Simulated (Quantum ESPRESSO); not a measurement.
# Counting the atoms in a cell of LaRh₂As₂

LaRh₂As₂, tetragonal, space group P4/nmm (No. 129), with a = 4.271 Å and c = 9.976 Å. This is the relaxed structure, by PBEsol in Quantum ESPRESSO.

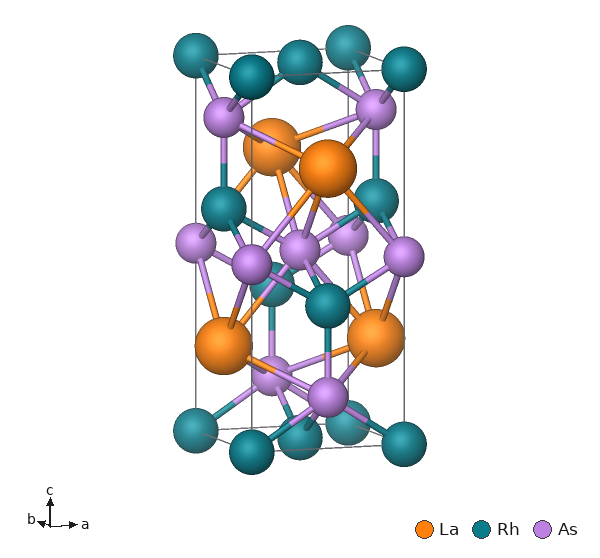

An atom on a face belongs half to this cell, one on an edge a quarter and one at a corner an eighth, since the neighbouring cells share it. That gives:

| element | place | drawn | share of each | atoms |
| --- | --- | --- | --- | --- |
| La | on a face | 4 | 1/2 | 2 |
| Rh | at a corner | 8 | 1/8 | 1 |
| Rh | on a face | 6 | 1/2 | 3 |
| As | on an edge | 4 | 1/4 | 1 |
| As | on a face | 4 | 1/2 | 2 |
| As | inside | 1 | 1 | 1 |

So the cell holds 2 La, 4 Rh and 4 As, which is two formula units of LaRh₂As₂.

Its volume is 181.96 Å³ and the atoms in it weigh 989.12 u, so the density is 989.12 × 1.6605 / 181.96 = 9.03 g/cm³.

Run time: 18 min on 4 MPI ranks of Arm Neoverse V2, shared host (Quantum ESPRESSO's pw.x, cell relaxation, PBEsol, LaAs2Rh2, 10 atoms, k-mesh 6×6×2, cutoff 612.3 eV).

[This study's Quantum ESPRESSO runs used version 7.5.]
